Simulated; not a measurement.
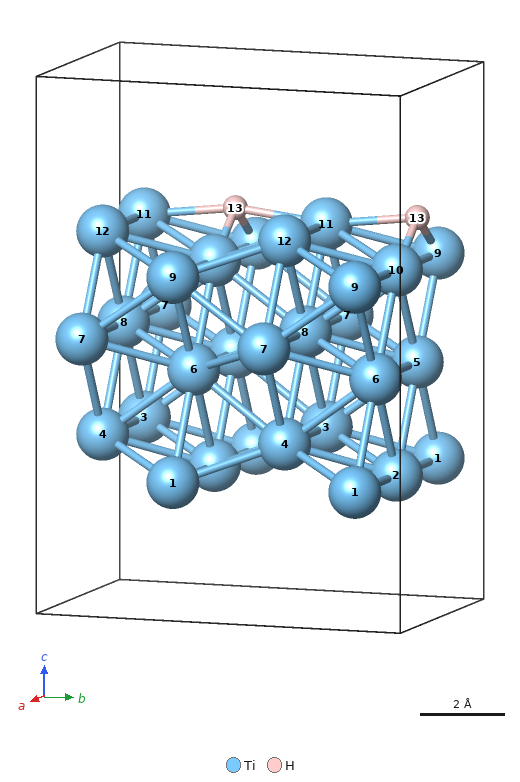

**Figure 1.** The starting structure (ball-and-stick view of the 1 × 2 repeat of the cell, with the vacuum cut short, seen slightly off an axis; atoms are numbered from 1 in the order of the input). An atom can appear more than once, as a periodic image.

# Ti₁₂H: geometry relaxation (part 1 of 2)

Ti₁₂H (slab, 13 atoms in the cell), computed with DFT PBE, scalar-relativistic, plane waves, PAW, PAW set soft_1, no spin polarisation.

The structure derives from an entry of the Crystallography Open Database. The input holds or restrains some coordinates. Forces given for the steps count only the free coordinates. Figures and captions count atoms from 1; the log counts them from 0 in places.

### Input
```yaml
crystal:
  lattice:
    - [5.8763264167, 0.0, 0.0]
    - [0.0, 4.6504654186, 0.0]
    - [0.0, 0.0, 21.2842241193]
  atoms:
    - { symbol: Ti, position: [0.0, 0.75, 0.1879326198] }
    - { symbol: Ti, position: [0.5, 0.75, 0.1879326198] }
    - { symbol: Ti, position: [0.25, 0.25, 0.2277825413] }
    - { symbol: Ti, position: [0.75, 0.25, 0.2277825413] }
    - { symbol: Ti, position: [0.25, 0.75, 0.3074823843] }
    - { symbol: Ti, position: [0.75, 0.75, 0.3074823843] }
    - { symbol: Ti, position: [0.0, 0.25, 0.3461291961] }
    - { symbol: Ti, position: [0.5, 0.25, 0.3461291961] }
    - { symbol: Ti, position: [0.0, 0.75, 0.4220680058] }
    - { symbol: Ti, position: [0.5, 0.75, 0.4220680058] }
    - { symbol: Ti, position: [0.25, 0.25, 0.459693718] }
    - { symbol: Ti, position: [0.75, 0.25, 0.459693718] }
    - { symbol: H, position: [0.25, 0.75, 0.4724143238] }
basis:
  ecutwfc: 420
kpoints:
  mp_grid: { grid: [5, 6, 1] }
hamiltonian:
  xc: pbe
  pseudopotentials: { kind: paw, paw: { folder: soft_1 } }
scf:
  occupations: { method: gaussian, width: 0.1 }
output:
  forces: true
  eigenvalues: true
  write_density: true
  write_potential: true
  elf: true
  volumetric_format: npy
relax:
  adjacent_minimum: "off"
  f_tol: 0.025
  max_steps: 16
  constraints:
    - { sites: [0, 1, 2, 3, 4, 5, 6, 7, 8, 9, 10, 11] }
    - { sites: [12], fix: xy }
efield:
  axis: 3
  dipole_correction: true
  ramp_width: 0.04
```

Run on 4 threads of AMD EPYC 7571, 32 GiB of memory available, shared host.

Run as:
```bash
dft run input.yaml --threads 4 --pin off --max-ram 12288MiB --backend cpu --events-out ev --progress --plain --runs-dir out
```

### The program's output
```
Engine: dft, x86_64-unknown-linux-gnu
Pseudopotentials: kind: paw
Pseudopotential: Ti, paw, valence charge 12, recommended cutoff 420 eV (normal), [file]
Pseudopotential: H, paw, valence charge 1, recommended cutoff 420 eV (normal), [file]
Functional definition: PBE
  parameter kappa = 0.804
  parameter beta = 0.06672455060314922
  exchange = pbe_x(kappa = kappa, mu = beta*pi^2/3)
  correlation = pbe_c(beta = beta)
Crystal: 13 atoms, lattice volume = 581.648 Å³
Basis set: ecut = 420 eV, 11395 PW (Γ), exchange–correlation on 80×64×288 points (8 copies of the dense FFT grid, shifted against one another)
Bands: 87, of which v1, the nominal top of the filled ones, is band 73 counted from 1 (72 counted from 0)
Symmetry: 4 space group operations
Space group: Pmm2 (ITA 25), of the structure as read, at distance tolerance 8.3e-5 Å
k-points: 12 of 30
Non-local potential: Ti, projectors of the file, l = 0: 3, l = 1: 2, l = 2: 3, l = 3: 1
Non-local potential: H, projectors of the file, l = 0: 2, l = 1: 1
PAW form: soft (Blöchl's): semilocal exchange-correlation on the pseudo side does not see the compensation charge
PAW one-centre angular grid: Ti, 590 points (default); XC on 64 Gauss nodes
PAW one-centre angular grid: H, 110 points (default); XC on 64 Gauss nodes
Initial density: superposition of atomic densities (neutral atoms: chi_scale 0, normalization atom)
Initial wavefunctions: pseudopotential atomic-orbital guess
Functional: x = pbe(κ = 0.804, μ = 0.2195149727645171), c = pbe(β = 0.06672455060314922)
SCF iter   1: F=—  HF=-30017.294506 eV  |F-HF|=—  |Δ(HF+E_count)|=         —  Δρ=5.40e-2  dr2=1.47e2  ethr=3.10e-3  p=-0.000 e·Å  D=-3.36e-7 V/Å  ΔV_dip=0.00 eV  dr2_dipole=4.10e0  V_vac-E_F(+/−)=7.98/7.98 eV  ⟨swp⟩=10.1  Hψ=5099  notcnv=0
efield: sawtooth ramp at fractional position 0.8102 (placed from the atoms, in the widest stretch of the axis that holds none; the zero of the levels goes with the place), width 0.0400; the density the first Hamiltonian is built on has a dipole p = -0.000 e·Å; the dipole correction subtracts the counter field D = -3.36e-7 V/Å, which shifts the + side's vacuum level by +0.00 eV against the − side's; the planar-averaged density in the ramp window peaks in size at 9.0e-7 e/Å³
preconditioner: auto → LDOS  [metal: Δε(μ)=0.017 eV  Ē_g=2.711 eV  σ=0.100 eV  W_gap=0.10  n_scr=104 (ndim 8)  ℏωp=10.8 eV  f_vac=0.537  D(μ)=15.29/eV (n_scr^D=104)  β→1.0]
SCF iter   2: F=—  HF=-30021.643337 eV  |F-HF|=—  |Δ(HF+E_count)|=    4.35e0  Δρ=8.52e-2  dr2=4.25e2  ethr=3.10e-3  p=-0.152 e·Å  D=-4.74e-2 V/Å  ΔV_dip=1.01 eV  dr2_dipole=2.76e1  V_vac-E_F(+/−)=0.86/-0.14 eV  ⟨swp⟩=12.8  Hψ=6944  notcnv=0  defer=30  recentre
SCF iter   3: F=—  HF=-30007.744944 eV  |F-HF|=—  |Δ(HF+E_count)|=    1.39e1  Δρ=2.67e-2  dr2=2.86e1  ethr=3.10e-3  p=-0.047 e·Å  D=-1.48e-2 V/Å  ΔV_dip=0.31 eV  dr2_dipole=6.73e-2  V_vac-E_F(+/−)=5.95/5.63 eV  ⟨swp⟩=11.0  Hψ=5292  notcnv=0  defer=51
SCF iter   4: F=—  HF=-30005.979425 eV  |F-HF|=—  |Δ(HF+E_count)|=    1.77e0  Δρ=8.36e-3  dr2=2.60e0  ethr=3.10e-3  p=0.163 e·Å  D=5.06e-2 V/Å  ΔV_dip=-1.08 eV  dr2_dipole=3.87e-1  V_vac-E_F(+/−)=5.00/6.07 eV  ⟨swp⟩=6.7  Hψ=2175  notcnv=0  defer=36
SCF iter   5: F=—  HF=-30005.797116 eV  |F-HF|=—  |Δ(HF+E_count)|=   1.82e-1  Δρ=3.59e-3  dr2=1.76e-1  ethr=1.80e-3  p=0.086 e·Å  D=2.68e-2 V/Å  ΔV_dip=-0.57 eV  dr2_dipole=1.05e-5  V_vac-E_F(+/−)=4.44/5.01 eV  ⟨swp⟩=4.6  Hψ=1803  notcnv=0  defer=25
SCF iter   6: F=—  HF=-30005.790529 eV  |F-HF|=—  |Δ(HF+E_count)|=   6.59e-3  Δρ=2.26e-3  dr2=1.47e-1  ethr=1.22e-4  p=-0.005 e·Å  D=-1.63e-3 V/Å  ΔV_dip=0.03 eV  dr2_dipole=3.40e-2  V_vac-E_F(+/−)=4.01/3.97 eV  ⟨swp⟩=4.9  Hψ=2068  notcnv=0  defer=27
SCF iter   7: F=—  HF=-30005.791143 eV  |F-HF|=—  |Δ(HF+E_count)|=   6.14e-4  Δρ=1.09e-3  dr2=1.94e-2  ethr=1.01e-4  p=-0.037 e·Å  D=-1.14e-2 V/Å  ΔV_dip=0.24 eV  dr2_dipole=9.38e-3  V_vac-E_F(+/−)=3.80/3.56 eV  ⟨swp⟩=2.5  Hψ=1340  notcnv=0  defer=27
SCF iter   8: F=—  HF=-30005.791580 eV  |F-HF|=—  |Δ(HF+E_count)|=   4.37e-4  Δρ=3.49e-4  dr2=1.14e-3  ethr=1.34e-5  p=-0.016 e·Å  D=-4.90e-3 V/Å  ΔV_dip=0.10 eV  dr2_dipole=3.32e-5  V_vac-E_F(+/−)=3.84/3.74 eV  ⟨swp⟩=2.7  Hψ=1359  notcnv=0  defer=26
SCF iter   9: F=—  HF=-30005.793307 eV  |F-HF|=—  |Δ(HF+E_count)|=   1.73e-3  Δρ=1.77e-4  dr2=4.46e-4  ethr=7.86e-7  p=-0.009 e·Å  D=-2.79e-3 V/Å  ΔV_dip=0.06 eV  dr2_dipole=4.41e-5  V_vac-E_F(+/−)=3.86/3.80 eV  ⟨swp⟩=4.2  Hψ=2224  notcnv=0  defer=24
SCF iter  10: F=—  HF=-30005.793379 eV  |F-HF|=—  |Δ(HF+E_count)|=   7.22e-5  Δρ=6.60e-5  dr2=3.18e-5  ethr=3.07e-7  p=-0.012 e·Å  D=-3.59e-3 V/Å  ΔV_dip=0.08 eV  dr2_dipole=7.98e-8  V_vac-E_F(+/−)=3.83/3.76 eV  ⟨swp⟩=2.2  Hψ=1447  notcnv=0  defer=24
SCF iter  11: F=-30005.793407 eV  HF=-30005.793402 eV  |F-HF|=4.92e-6  |Δ(HF+E_count)|=   2.32e-5  Δρ=2.98e-5  dr2=5.20e-6  ethr=1.08e-8  p=-0.011 e·Å  D=-3.51e-3 V/Å  ΔV_dip=0.07 eV  dr2_dipole=7.39e-8  V_vac-E_F(+/−)=3.83/3.76 eV  ⟨swp⟩=34.0  Hψ=12822  notcnv=0
SCF 1 converged in 11 iterations: F = -30005.793407 eV  dr2 = 5.20e-6
  greatest PAW one-centre occupation: 0.999 electrons in one spin orbital (limit 2), on the Ti atom at site 4 (counted from 0), in its partial waves of l = 0
relax step   1: F+E_penalty+E_count = -30005.79340699 eV  Δ(F+E_penalty+E_count) = +0.000e0 eV  max|allowed force component| = 7.976e-1 eV/Å  Δτ_max = 0.0000 Å  (11 SCF iters, dr2 threshold 1.56e-5 eV, accepted)
Initial density: handed on by an earlier stage of this run
Initial wavefunctions: those handed on with the density
iter 1 solved again at ethr=1.88e-4 eV; its pass at ethr=3.10e-3 eV (dr2=2.73e-1 eV) is discarded
SCF iter   1: F=—  HF=-30005.885100 eV  |F-HF|=—  |Δ(HF+E_count)|=         —  Δρ=3.95e-3  dr2=2.24e-1  ethr=1.88e-4  p=-0.011 e·Å  D=-3.51e-3 V/Å  ΔV_dip=0.07 eV  dr2_dipole=3.85e-2  V_vac-E_F(+/−)=3.82/3.75 eV  ⟨swp⟩=1.0  Hψ=2956  notcnv=0  defer=20
efield: sawtooth ramp at fractional position 0.8102 (handed on by an earlier solve), width 0.0400; the density the first Hamiltonian is built on has a dipole p = -0.011 e·Å; the dipole correction subtracts the counter field D = -3.51e-3 V/Å, which shifts the + side's vacuum level by +0.07 eV against the − side's; the planar-averaged density in the ramp window peaks in size at 1.8e-6 e/Å³
preconditioner: auto → LDOS  [metal: Δε(μ)=0.012 eV  Ē_g=2.212 eV  σ=0.100 eV  W_gap=0.07  n_scr=104 (ndim 8)  ℏωp=10.8 eV  f_vac=0.555  D(μ)=24.20/eV (n_scr^D=202)  β→1.0]
SCF iter   2: F=—  HF=-30005.865813 eV  |F-HF|=—  |Δ(HF+E_count)|=   1.93e-2  Δρ=1.33e-3  dr2=1.43e-2  ethr=1.55e-4  p=-0.011 e·Å  D=-3.37e-3 V/Å  ΔV_dip=0.07 eV  dr2_dipole=3.47e-4  V_vac-E_F(+/−)=3.83/3.75 eV  ⟨swp⟩=2.0  Hψ=1307  notcnv=0  defer=20
SCF iter   3: F=—  HF=-30005.870133 eV  |F-HF|=—  |Δ(HF+E_count)|=   4.32e-3  Δρ=5.86e-4  dr2=3.19e-3  ethr=9.83e-6  p=-0.010 e·Å  D=-3.17e-3 V/Å  ΔV_dip=0.07 eV  dr2_dipole=3.20e-6  V_vac-E_F(+/−)=3.82/3.75 eV  ⟨swp⟩=3.0  Hψ=1875  notcnv=0  defer=20
SCF iter   4: F=—  HF=-30005.869862 eV  |F-HF|=—  |Δ(HF+E_count)|=   2.71e-4  Δρ=1.40e-4  dr2=9.43e-5  ethr=2.20e-6  p=-0.010 e·Å  D=-3.17e-3 V/Å  ΔV_dip=0.07 eV  dr2_dipole=6.58e-6  V_vac-E_F(+/−)=3.82/3.75 eV  ⟨swp⟩=2.1  Hψ=1464  notcnv=0  defer=20
SCF iter   5: F=—  HF=-30005.869943 eV  |F-HF|=—  |Δ(HF+E_count)|=   8.07e-5  Δρ=8.28e-5  dr2=6.45e-5  ethr=2.74e-8  p=-0.010 e·Å  D=-3.11e-3 V/Å  ΔV_dip=0.07 eV  dr2_dipole=1.51e-7  V_vac-E_F(+/−)=3.82/3.75 eV  ⟨swp⟩=24.0  Hψ=11399  notcnv=0
SCF iter   6: F=-30005.869953 eV  HF=-30005.869951 eV  |F-HF|=2.20e-6  |Δ(HF+E_count)|=   8.44e-6  Δρ=2.13e-5  dr2=3.01e-6  ethr=2.74e-8  p=-0.010 e·Å  D=-3.08e-3 V/Å  ΔV_dip=0.07 eV  dr2_dipole=1.12e-9  V_vac-E_F(+/−)=3.82/3.75 eV  ⟨swp⟩=14.5  Hψ=8586  notcnv=0
SCF 2 converged in 6 iterations: F = -30005.869953 eV  dr2 = 3.01e-6
relax step   2: F+E_penalty+E_count = -30005.86995331 eV  Δ(F+E_penalty+E_count) = -7.655e-2 eV  max|allowed force component| = 5.694e-2 eV/Å  Δτ_max = 0.1822 Å  (6 SCF iters, dr2 threshold 3.98e-5 eV, accepted)
SCF iter   1: F=—  HF=-30005.869576 eV  |F-HF|=—  |Δ(HF+E_count)|=         —  Δρ=3.60e-4  dr2=2.01e-3  ethr=1.46e-5  p=-0.010 e·Å  D=-3.08e-3 V/Å  ΔV_dip=0.07 eV  dr2_dipole=3.60e-4  V_vac-E_F(+/−)=3.82/3.75 eV  ⟨swp⟩=2.0  Hψ=1598  notcnv=0
efield: sawtooth ramp at fractional position 0.8102 (handed on by an earlier solve), width 0.0400; the density the first Hamiltonian is built on has a dipole p = -0.010 e·Å; the dipole correction subtracts the counter field D = -3.08e-3 V/Å, which shifts the + side's vacuum level by +0.07 eV against the − side's; the planar-averaged density in the ramp window peaks in size at 1.4e-6 e/Å³
preconditioner: auto → LDOS  [metal: Δε(μ)=0.015 eV  Ē_g=2.216 eV  σ=0.100 eV  W_gap=0.08  n_scr=104 (ndim 8)  ℏωp=10.8 eV  f_vac=0.555  D(μ)=23.94/eV (n_scr^D=202)  β→1.0]
SCF iter   2: F=—  HF=-30005.869376 eV  |F-HF|=—  |Δ(HF+E_count)|=   2.01e-4  Δρ=1.29e-4  dr2=1.65e-4  ethr=1.39e-6  p=-0.010 e·Å  D=-3.07e-3 V/Å  ΔV_dip=0.07 eV  dr2_dipole=1.23e-5  V_vac-E_F(+/−)=3.82/3.75 eV  ⟨swp⟩=2.0  Hψ=1487  notcnv=0
SCF iter   3: F=—  HF=-30005.869432 eV  |F-HF|=—  |Δ(HF+E_count)|=   5.63e-5  Δρ=5.38e-5  dr2=2.46e-5  ethr=1.14e-7  p=-0.010 e·Å  D=-3.06e-3 V/Å  ΔV_dip=0.07 eV  dr2_dipole=4.51e-8  V_vac-E_F(+/−)=3.82/3.75 eV  ⟨swp⟩=2.2  Hψ=1505  notcnv=0
SCF iter   4: F=—  HF=-30005.870362 eV  |F-HF|=—  |Δ(HF+E_count)|=   9.30e-4  Δρ=1.51e-5  dr2=1.41e-6  ethr=1.70e-8  p=-0.010 e·Å  D=-3.07e-3 V/Å  ΔV_dip=0.07 eV  dr2_dipole=1.22e-7  V_vac-E_F(+/−)=3.82/3.75 eV  ⟨swp⟩=2.9  Hψ=1589  notcnv=0
SCF iter   5: F=—  HF=-30005.870364 eV  |F-HF|=—  |Δ(HF+E_count)|=   2.07e-6  Δρ=7.93e-6  dr2=6.14e-7  ethr=9.72e-10  p=-0.010 e·Å  D=-3.06e-3 V/Å  ΔV_dip=0.07 eV  dr2_dipole=3.79e-10  V_vac-E_F(+/−)=3.82/3.75 eV  ⟨swp⟩=2.8  Hψ=1562  notcnv=0
SCF iter   6: F=-30005.870364 eV  HF=-30005.870364 eV  |F-HF|=8.90e-8  |Δ(HF+E_count)|=   3.21e-7  Δρ=2.08e-6  dr2=2.64e-8  ethr=6.90e-11  p=-0.010 e·Å  D=-3.06e-3 V/Å  ΔV_dip=0.07 eV  dr2_dipole=6.43e-10  V_vac-E_F(+/−)=3.82/3.75 eV  ⟨swp⟩=14.2  Hψ=7907  notcnv=0
SCF 3 converged in 6 iterations: F = -30005.870364 eV  dr2 = 2.64e-8
relax step   3: F+E_penalty+E_count = -30005.87036440 eV  Δ(F+E_penalty+E_count) = -4.111e-4 eV  max|allowed force component| = 1.003e-2 eV/Å  Δτ_max = 0.0177 Å  (6 SCF iters, accepted)
```

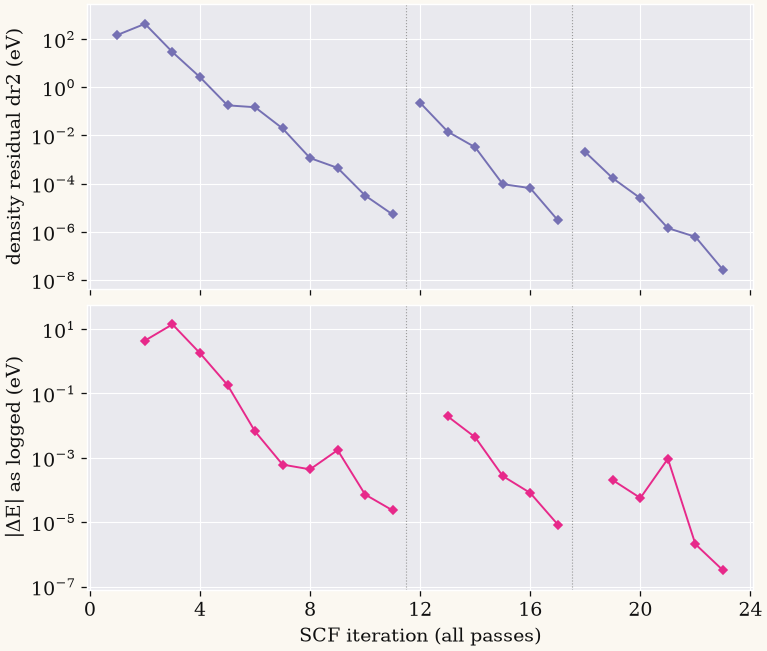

**Figure 2.** Convergence of the self-consistent field: density residual dr2 and size of the energy change against the SCF iteration. The dotted lines part the SCF passes of the relaxation: geometry steps, rejected trials and re-solves on a re-selected basis. The passes take 11, 6 and 6 iterations.

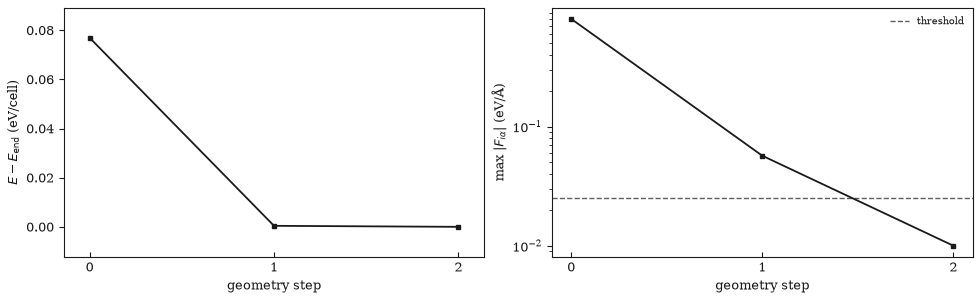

**Figure 3.** Progress of the restrained relaxation, step by step (the first geometry is step 0 here and step 1 in the log).

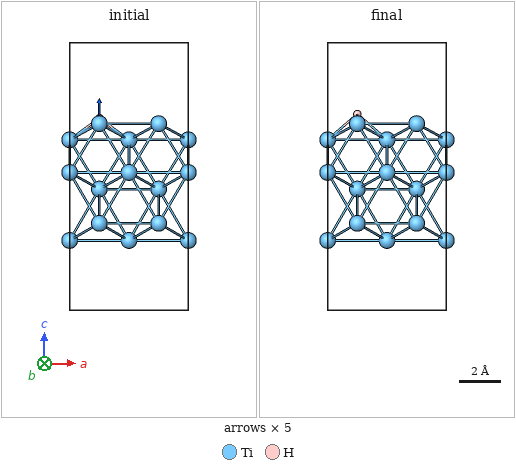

**Figure 4.** Before (left) and after (right) the restrained relaxation, at one scale (ball-and-stick view of the cell of the calculation, with the vacuum cut short, along the b axis). The blue arrows give the displacements, magnified 5 times. The atom that moves furthest is H13 (0.20 Å). Ti stays in place. The lattice vectors keep their values. Among the contacts that change: Ti10–H13 1.818 → 1.943 Å, Ti11–H13 2.341 → 2.372 Å. Among the angles that change: Ti11–H13–Ti11 166.7° → 157.1°, Ti9–H13–Ti10 107.8° → 98.2°, Ti9–H13–Ti11 86.1° → 82.5°. The energy falls by 77.0 meV per cell of the calculation in 2 geometry steps. Largest force component: 0.8 eV/Å at the start, 0.01 eV/Å at the end. (Atoms are counted from 1 in the order of the input.)

The PBE relaxation behind this (13 atoms in its input) took 2.9 min (wall time) on 4 threads of AMD EPYC 7571. The machine was shared with other jobs. The program was a development build.
